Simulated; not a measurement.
# KNa₂ seen along its three axes

KNa₂ in the hexagonal space group P6₃/mmc; a = 7.471 Å and c = 12.264 Å. Cell and atoms were relaxed with r²SCAN.

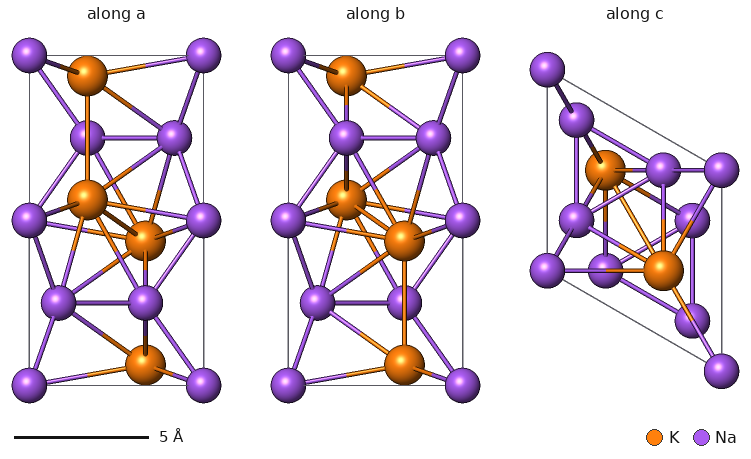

Down c the outline of the cell is a rhombus with angles of 60° and 120°, 7.47 Å on a side. The other two views show the cell's height c = 12.26 Å.

Atoms that lie behind one another merge in such a view: the 22 balls drawn show at 14 places down a, 14 places down b and 12 places down c.

Whether KNa₂ takes this structure at room conditions isn't tested here.

Cost of the run (cell relaxation, r2SCAN, KNa2, 12 atoms, k-mesh 6×6×3, cutoff 500 eV): 11 min of wall time on 1 thread of Arm Neoverse N1, shared host.
